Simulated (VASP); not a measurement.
# MnSi with PBEsol + D3(BJ) + U: from relaxation to properties, part 6 of 11

What structure and properties does PBEsol + D3(BJ) + U give MnSi, and how near are they to the measured ones? The start is a cell from a database of measured crystal structures.

VASP 6.6.1; PBEsol with D3(BJ), DFT+U (Mn d 5 eV), spin-polarised from a ferromagnetic start; plane waves and PAW (Mn_pv, Si).

Still holding for the runs below: The magnetic state follows from one typed start and may not be the lowest. A U on the itinerant d states of such a compound is hard to justify; it moves the bands at the Fermi level and favours large moments.

So far, moment of the cell, from the last line of the log (μB): step 2 (relaxing cell and atoms (PBEsol + D3(BJ) + U)) 15.3; step 3 (second relaxation) 15.2; step 5 (band structure (PBEsol + D3(BJ) + U)) 15.2.

The database entry behind the starting cell differs from later determinations by our own check (0.1 to 0.3 % short, probably kX units), so it need not match the best structure at ambient conditions.

### 6. Total and projected DOS (PBEsol + D3(BJ) + U)

A density of states needs more k-points than a total energy; ISMEAR = -5 takes tetrahedra, and LORBIT projects the states on the PAW spheres. The mesh is finer than in the run before.

File INCAR:

```
SYSTEM = MnSi
PREC = Accurate
ENCUT = 400
EDIFF = 1E-06
NELM = 100
ISMEAR = -5
SIGMA = 0.05
LREAL = .FALSE.
ALGO = Normal
GGA = PS
IVDW = 12
NBANDS = 68
ISPIN = 2
MAGMOM = 4.054 4.054 4.054 4.054 -0.135 -0.135 -0.135 -0.135
LDAU = .TRUE.
LDAUTYPE = 2
LDAUL = 2 -1
LDAUU = 5 0
LDAUJ = 0 0
LDAUPRINT = 1
LASPH = .TRUE.
LMAXMIX = 4
LORBIT = 11
LWAVE = .FALSE.
LCHARG = .FALSE.
KPAR = 4
NEDOS = 2001
```

File POSCAR:

```
MnSi
1.0
    4.9185506269      0.0000000000      0.0000000000
    0.0000000000      4.9185506269      0.0000000000
    0.0000000000      0.0000000000      4.9185506269
Mn Si
4 4
Direct
    0.1474344538      0.1474344538      0.1474344538
    0.3525655462      0.8525655462      0.6474344538
    0.6474344538      0.3525655462      0.8525655462
    0.8525655462      0.6474344538      0.3525655462
    0.8459771784      0.8459771784      0.8459771784
    0.6540228216      0.1540228216      0.3459771784
    0.3459771784      0.6540228216      0.1540228216
    0.1540228216      0.3459771784      0.6540228216
```

File KPOINTS:

```
Automatic mesh
0
Gamma
7 7 7
0 0 0
```

PAW data sets: Mn_pv and Si (PBE family, release 64).

The run is started by

```console
$ mpirun -np 4 vasp_std
```

Log:

```text
[... set-up lines as in an earlier step ...]
 entering main loop
       N       E                     dE             d eps       ncg     rms          rms(c)
DAV:   1     0.678220363509E+03    0.67822E+03   -0.28837E+04  6656   0.934E+02
DAV:   2     0.827677104369E+00   -0.67739E+03   -0.62950E+03  6536   0.311E+02
DAV:   3    -0.492158800661E+02   -0.50044E+02   -0.47842E+02  7184   0.968E+01
DAV:   4    -0.502280131377E+02   -0.10121E+01   -0.10060E+01  7408   0.134E+01
DAV:   5    -0.502417830303E+02   -0.13770E-01   -0.13769E-01  7348   0.168E+00    0.261E+01
DAV:   6    -0.516777210979E+02   -0.14359E+01   -0.29716E+01  7200   0.475E+01    0.329E+01
DAV:   7    -0.490168574678E+02    0.26609E+01   -0.80699E+00  7228   0.226E+01    0.118E+01
DAV:   8    -0.492674417613E+02   -0.25058E+00   -0.58594E-01  7744   0.380E+00    0.726E+00
DAV:   9    -0.491526396668E+02    0.11480E+00   -0.22639E-01  7984   0.270E+00    0.420E+00
DAV:  10    -0.492588353852E+02   -0.10620E+00   -0.57450E-02  7280   0.150E+00    0.169E+00
DAV:  11    -0.492694693979E+02   -0.10634E-01   -0.19961E-02  7804   0.821E-01    0.330E-01
DAV:  12    -0.492697647357E+02   -0.29534E-03   -0.27121E-03  7224   0.199E-01    0.207E-01
DAV:  13    -0.492701904050E+02   -0.42567E-03   -0.12854E-04  7680   0.668E-02    0.834E-02
DAV:  14    -0.492700934237E+02    0.96981E-04   -0.45541E-05  7556   0.407E-02    0.438E-02
DAV:  15    -0.492701087429E+02   -0.15319E-04   -0.90050E-06  6816   0.140E-02    0.206E-02
DAV:  16    -0.492700922985E+02    0.16444E-04   -0.12303E-06  4608   0.656E-03    0.125E-02
DAV:  17    -0.492700770788E+02    0.15220E-04   -0.78685E-07  3768   0.462E-03    0.543E-03
DAV:  18    -0.492700691160E+02    0.79628E-05   -0.26293E-07  3620   0.240E-03    0.776E-04
DAV:  19    -0.492700680395E+02    0.10764E-05   -0.41658E-08  3584   0.839E-04    0.695E-04
DAV:  20    -0.492700693445E+02   -0.13050E-05   -0.32579E-09  3552   0.313E-04    0.376E-04
DAV:  21    -0.492700693901E+02   -0.45557E-07   -0.13423E-09  3540   0.193E-04
   1 F= -.51731006E+02 E0= -.51731006E+02  d E =0.000000E+00  mag=    15.0604
 -----------------------------------------------------------------------------
|                                                                             |
|           W    W    AA    RRRRR   N    N  II  N    N   GGGG   !!!           |
|           W    W   A  A   R    R  NN   N  II  NN   N  G    G  !!!           |
|           W    W  A    A  R    R  N N  N  II  N N  N  G       !!!           |
|           W WW W  AAAAAA  RRRRR   N  N N  II  N  N N  G  GGG   !            |
|           WW  WW  A    A  R   R   N   NN  II  N   NN  G    G                |
|           W    W  A    A  R    R  N    N  II  N    N   GGGG   !!!           |
|                                                                             |
|     Tetrahedron method does not include variations of the Fermi             |
|     occupations, so forces and stress will be inaccurate. We suggest        |
|     using a different smearing scheme ISMEAR = 1 or 2 for metals in         |
|     relaxations.                                                            |
|                                                                             |
 -----------------------------------------------------------------------------
```

Elapsed: 98 s, on 4 MPI ranks of Intel Xeon Platinum 8488C (Sapphire Rapids), shared host; peak memory 1.3 GiB; 6.5 min of CPU time.

OUTCAR, selected parts (step 6):

```text
   k-points           NKPTS =     24   k-points in BZ     NKDIM =     24   number of bands    NBANDS=     68

   NELECT =      68.0000    total number of electrons

atom =   1  type =  1  l = 2

 onsite density matrix

spin component  1

  0.9056 -0.0062 -0.0018 -0.0062  0.0007
 -0.0062  0.9056  0.0003 -0.0062 -0.0019
 -0.0018  0.0003  0.8983  0.0015 -0.0000
 -0.0062 -0.0062  0.0015  0.9056  0.0012
  0.0007 -0.0019 -0.0000  0.0012  0.8983

spin component  2

  0.0871  0.0101 -0.0038  0.0101  0.0061
  0.0101  0.0871 -0.0033  0.0101 -0.0063
 -0.0038 -0.0033  0.1121  0.0072 -0.0000
  0.0101  0.0101  0.0072  0.0871  0.0003
  0.0061 -0.0063 -0.0000  0.0003  0.1121

 occupancies and eigenvectors

  o =  0.0749  v =  0.0000  0.0000  0.0000  0.0000  0.0000 -0.3509 -0.4421 -0.2284  0.7929 -0.0242      0.0000  0.0000  0.0000  0.0000  0.0000  0.0000  0.0000  0.0000  0.0000  0.0000
  o =  0.0749  v =  0.0000  0.0000  0.0000  0.0000  0.0000  0.7130 -0.6604  0.0242 -0.0527 -0.2284      0.0000  0.0000  0.0000  0.0000  0.0000  0.0000  0.0000  0.0000  0.0000  0.0000
  o =  0.1073  v =  0.0000  0.0000  0.0000  0.0000  0.0000  0.5774  0.5774  0.0000  0.5774  0.0000      0.0000  0.0000  0.0000  0.0000  0.0000  0.0000  0.0000  0.0000  0.0000  0.0000
  o =  0.1142  v =  0.0000  0.0000  0.0000  0.0000  0.0000  0.1128  0.0733 -0.9699 -0.1861  0.0806      0.0000  0.0000  0.0000  0.0000  0.0000  0.0000  0.0000  0.0000  0.0000  0.0000
  o =  0.1142  v =  0.0000  0.0000  0.0000  0.0000  0.0000 -0.1498  0.1726 -0.0806 -0.0228 -0.9699      0.0000  0.0000  0.0000  0.0000  0.0000  0.0000  0.0000  0.0000  0.0000  0.0000
  o =  0.8932  v =  0.5774  0.5774  0.0000  0.5774  0.0000  0.0000  0.0000  0.0000  0.0000  0.0000      0.0000  0.0000  0.0000  0.0000  0.0000  0.0000  0.0000  0.0000  0.0000  0.0000
  o =  0.8979  v = -0.1222  0.0098 -0.9833  0.1124 -0.0733  0.0000  0.0000  0.0000  0.0000  0.0000      0.0000  0.0000  0.0000  0.0000  0.0000  0.0000  0.0000  0.0000  0.0000  0.0000
  o =  0.8979  v = -0.0592  0.1354 -0.0733 -0.0762  0.9833  0.0000  0.0000  0.0000  0.0000  0.0000      0.0000  0.0000  0.0000  0.0000  0.0000  0.0000  0.0000  0.0000  0.0000  0.0000
  o =  0.9122  v = -0.6631  0.7270  0.0927 -0.0639 -0.1381  0.0000  0.0000  0.0000  0.0000  0.0000      0.0000  0.0000  0.0000  0.0000  0.0000  0.0000  0.0000  0.0000  0.0000  0.0000
  o =  0.9122  v = -0.4566 -0.3459  0.1381  0.8026  0.0927  0.0000  0.0000  0.0000  0.0000  0.0000      0.0000  0.0000  0.0000  0.0000  0.0000  0.0000  0.0000  0.0000  0.0000  0.0000

atom =   2  type =  1  l = 2

 onsite density matrix

spin component  1

  0.9056  0.0062 -0.0018  0.0062  0.0007
  0.0062  0.9056 -0.0003 -0.0062  0.0019
 -0.0018 -0.0003  0.8983 -0.0015 -0.0000
  0.0062 -0.0062 -0.0015  0.9056 -0.0012
  0.0007  0.0019 -0.0000 -0.0012  0.8983

spin component  2

  0.0871 -0.0101 -0.0038 -0.0101  0.0061
 -0.0101  0.0871  0.0033  0.0101  0.0063
 -0.0038  0.0033  0.1121 -0.0072  0.0000
 -0.0101  0.0101 -0.0072  0.0871 -0.0003
  0.0061  0.0063  0.0000 -0.0003  0.1121

 occupancies and eigenvectors

  o =  0.0749  v =  0.0000  0.0000  0.0000  0.0000  0.0000 -0.0222  0.6768 -0.1976 -0.6990 -0.1171      0.0000  0.0000  0.0000  0.0000  0.0000  0.0000  0.0000  0.0000  0.0000  0.0000
  o =  0.0749  v =  0.0000  0.0000  0.0000  0.0000  0.0000  0.7944  0.4164  0.1171  0.3780 -0.1976      0.0000  0.0000  0.0000  0.0000  0.0000  0.0000  0.0000  0.0000  0.0000  0.0000
  o =  0.1073  v =  0.0000  0.0000  0.0000  0.0000  0.0000  0.5774 -0.5774 -0.0000 -0.5774  0.0000      0.0000  0.0000  0.0000  0.0000  0.0000  0.0000  0.0000  0.0000  0.0000  0.0000
  o =  0.1142  v =  0.0000  0.0000  0.0000  0.0000  0.0000 -0.1326  0.0485  0.9492 -0.1811 -0.2149      0.0000  0.0000  0.0000  0.0000  0.0000  0.0000  0.0000  0.0000  0.0000  0.0000
  o =  0.1142  v =  0.0000  0.0000  0.0000  0.0000  0.0000  0.1326  0.1811  0.2149 -0.0485  0.9492      0.0000  0.0000  0.0000  0.0000  0.0000  0.0000  0.0000  0.0000  0.0000  0.0000
[...]
o =  0.0749  v =  0.0000  0.0000  0.0000  0.0000  0.0000  0.0602 -0.7163  0.1844 -0.6561  0.1369      0.0000  0.0000  0.0000  0.0000  0.0000  0.0000  0.0000  0.0000  0.0000  0.0000
  o =  0.0749  v =  0.0000  0.0000  0.0000  0.0000  0.0000  0.7924 -0.3440 -0.1369  0.4484  0.1844      0.0000  0.0000  0.0000  0.0000  0.0000  0.0000  0.0000  0.0000  0.0000  0.0000
  o =  0.1073  v =  0.0000  0.0000  0.0000  0.0000  0.0000 -0.5774 -0.5774 -0.0000  0.5774 -0.0000      0.0000  0.0000  0.0000  0.0000  0.0000  0.0000  0.0000  0.0000  0.0000  0.0000
  o =  0.1142  v =  0.0000  0.0000  0.0000  0.0000  0.0000  0.1347  0.0457  0.9457  0.1803 -0.2299      0.0000  0.0000  0.0000  0.0000  0.0000  0.0000  0.0000  0.0000  0.0000  0.0000
  o =  0.1142  v =  0.0000  0.0000  0.0000  0.0000  0.0000 -0.1305  0.1819  0.2299  0.0514  0.9457      0.0000  0.0000  0.0000  0.0000  0.0000  0.0000  0.0000  0.0000  0.0000  0.0000
  o =  0.8932  v =  0.5774  0.5774 -0.0000 -0.5774  0.0000  0.0000  0.0000  0.0000  0.0000  0.0000      0.0000  0.0000  0.0000  0.0000  0.0000  0.0000  0.0000  0.0000  0.0000  0.0000
  o =  0.8979  v = -0.0851 -0.0491  0.8573 -0.1342  0.4872  0.0000  0.0000  0.0000  0.0000  0.0000      0.0000  0.0000  0.0000  0.0000  0.0000  0.0000  0.0000  0.0000  0.0000  0.0000
  o =  0.8979  v = -0.1058  0.1266  0.4872  0.0208 -0.8573  0.0000  0.0000  0.0000  0.0000  0.0000      0.0000  0.0000  0.0000  0.0000  0.0000  0.0000  0.0000  0.0000  0.0000  0.0000
  o =  0.9122  v = -0.7987  0.4873 -0.1457 -0.3114  0.0802  0.0000  0.0000  0.0000  0.0000  0.0000      0.0000  0.0000  0.0000  0.0000  0.0000  0.0000  0.0000  0.0000  0.0000  0.0000
  o =  0.9122  v = -0.1016 -0.6409 -0.0802 -0.7425 -0.1457  0.0000  0.0000  0.0000  0.0000  0.0000      0.0000  0.0000  0.0000  0.0000  0.0000  0.0000  0.0000  0.0000  0.0000  0.0000

 E-fermi :   8.8625

 spin component 1
 k-point     1 :       0.0000    0.0000    0.0000
  band No.  band energies     occupation
    ...
     38       5.7272      1.00000
     39       5.7272      1.00000
     40       8.7896      1.00000
     41       8.7896      1.00000
     42       8.7896      0.80383
     43       9.6466      0.00000
     44       9.6466      0.00000
     45      10.2260      0.00000
     46      10.2260      0.00000
     47      10.2260      0.00000
    ...

 k-point     2 :       0.1429    0.0000    0.0000
  band No.  band energies     occupation
    ...
     37       5.7083      1.00000
     38       5.7252      1.00000
     39       6.7133      1.00000
     40       7.9718      1.00000
     41       8.3209      1.00000
     42       8.9290      0.27577
     43       8.9538      0.00488
     44       9.9420      0.00000
     45      10.4161      0.00000
     46      10.5055      0.00000
    ...

 Edisp (eV)   -2.46094

  Total      -0.34457    -0.34457    -0.34457    -0.00000    -0.00000     0.00000
  in kB      -4.63955    -4.63955    -4.63955    -0.00000    -0.00000     0.00000
  external pressure =       -4.64 kB  Pullay stress =        0.00 kB

 POSITION                                       TOTAL-FORCE (eV/Angst)
 -----------------------------------------------------------------------------------
      0.72516      0.72516      0.72516        -0.010956     -0.010956     -0.010956
      1.73411      4.19339      3.18444         0.010956      0.010956     -0.010956
      3.18444      1.73411      4.19339        -0.010956      0.010956      0.010956
      4.19339      3.18444      1.73411         0.010956     -0.010956      0.010956
      4.16098      4.16098      4.16098        -0.019705     -0.019705     -0.019705
      3.21684      0.75757      1.70171         0.019705      0.019705     -0.019705
      1.70171      3.21684      0.75757        -0.019705      0.019705      0.019705
      0.75757      1.70171      3.21684         0.019705     -0.019705      0.019705
 -----------------------------------------------------------------------------------
    total drift:                                0.000000     -0.000000      0.000000

  FREE ENERGIE OF THE ION-ELECTRON SYSTEM (eV)
  ---------------------------------------------------
  free  energy   TOTEN  =       -51.7310060886 eV

  energy  without entropy=      -51.7310060886  energy(sigma->0) =      -51.73100609

 magnetization (x)
# of ion       s       p       d       tot
------------------------------------------
    1        0.015   0.007   4.019   4.041
    2        0.015   0.007   4.019   4.041
    3        0.015   0.007   4.019   4.041
    4        0.015   0.007   4.019   4.041
    5       -0.007  -0.139   0.000  -0.146
    6       -0.007  -0.139   0.000  -0.146
    7       -0.007  -0.139   0.000  -0.146
    8       -0.007  -0.139   0.000  -0.146
--------------------------------------------------
tot          0.031  -0.529  16.077  15.580

[... 7 parts as in an earlier step ...]

[... 14 further parts left out ...]
```

With tetrahedra the forces and stress of a metal are not exact derivatives of the energy.

Numbers from this step:

- SCF cycles: 21
- irreducible k-points: 24
- free energy (TOTEN): -51.7310 eV
- Fermi energy: 8.863 eV
- pressure: -0.4640 GPa
- moment of the cell, from the last line of the log: 15.06 μB
- DOS at the Fermi level: 4.013 states/eV/cell

The density of states has structure finer than the step of the table below, so its rows give means over 1 eV, whole bins alone (the curve runs from -12.0 to 3.80 eV). Peaks (eV: height): total up -5.6: 20.7, -5.2: 11.2, -4.8: 14.8, -4.6: 14.3; total down 1.9: 8.18, 2.5: 5.54, 3.1: 7.51, 3.7: 6.76; Mn d up -5.6: 16.8, -5.2: 9.10, -4.8: 12.8, -4.6: 12.5; Mn d down 1.9: 5.65, 2.5: 4.15, 3.1: 5.04, 3.7: 5.09; Si p up 2.1: 0.440, 2.6: 0.521, 3.1: 0.469, 3.7: 0.578.

States under -12.0 eV and over 3.8 eV are left out. Table of density of states by energy, zero at the Fermi level; means over each step; 7 of 12 lines; values in states/eV/cell:

| energy (eV) | total up | total down | Mn d up | Mn d down | Si p up | Si p down | Si s up |
| --- | --- | --- | --- | --- | --- | --- | --- |
| -11 | 0.505 | 0.503 | 0.00582 | 0.00136 | 0.00651 | 0.00669 | 0.143 |
| -10 | 0.917 | 0.853 | 0.0385 | 0.00756 | 0.0179 | 0.0178 | 0.271 |
| -9 | 0.863 | 0.553 | 0.0958 | 0.00889 | 0.0239 | 0.0139 | 0.242 |
| -8 | 1.63 | 1.23 | 0.402 | 0.0393 | 0.0390 | 0.0529 | 0.411 |
| -7 | 0.914 | 0.769 | 0.390 | 0.0403 | 0.0825 | 0.0251 | 0.0136 |
| -6 | 6.66 | 0.360 | 4.76 | 0.0134 | 0.269 | 0.0625 | 0.0317 |
| -5 | 9.19 | 1.46 | 7.74 | 0.0830 | 0.168 | 0.269 | 0.0288 |
| -4 | 3.44 | 1.67 | 2.66 | 0.127 | 0.104 | 0.327 | 0.0479 |
| -3 | 1.98 | 1.36 | 0.872 | 0.159 | 0.180 | 0.266 | 0.0950 |
| -2 | 1.26 | 2.03 | 0.460 | 0.356 | 0.148 | 0.349 | 0.0986 |
| -1 | 1.27 | 2.57 | 0.376 | 0.719 | 0.173 | 0.366 | 0.122 |
| 0 | 1.50 | 2.71 | 0.336 | 1.16 | 0.241 | 0.299 | 0.154 |
| 1 | 1.62 | 2.08 | 0.288 | 1.20 | 0.295 | 0.132 | 0.112 |
| 2 | 1.75 | 3.65 | 0.251 | 2.56 | 0.340 | 0.0968 | 0.0844 |
| 3 | 1.80 | 4.66 | 0.207 | 3.38 | 0.375 | 0.150 | 0.0646 |

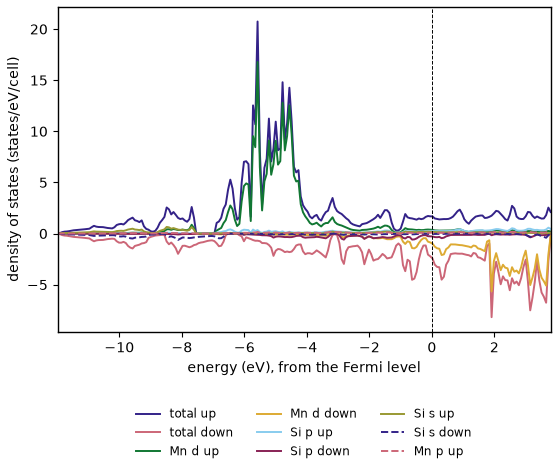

Density of states, plotted against energy. Down spins are drawn negative.

The finer mesh and the other smearing move the Fermi level by +0.02 eV from the 5×5×5 run, a small shift, which tests the Fermi level alone. Of the states within 0.3 eV of the Fermi level, the largest shares in the PAW spheres are Mn d 34 % and Si p 13 %. The rest lies in smaller channels or between the spheres.

(Continued in part 7 of 11.)

[Lines on the potential files, build, host, timing and source positions are cut from VASP's logs without a mark.]

[Logs are printed without paths, hosts, clocks, repeated set-up lines and the standing remarks that a program may print on its own settings, such as how far it seeks lower states.]

[Hosts, paths, dates, database ids (printed as entryN), source tags and the programs' standing remarks are cut or masked in the printed files.]

[A measured line is paired with the nearest computed mode of its activity, which favours agreement.]

[In band tables of VASP the shares of atoms and orbitals are scaled to a sum of 1 inside the atoms' spheres.]
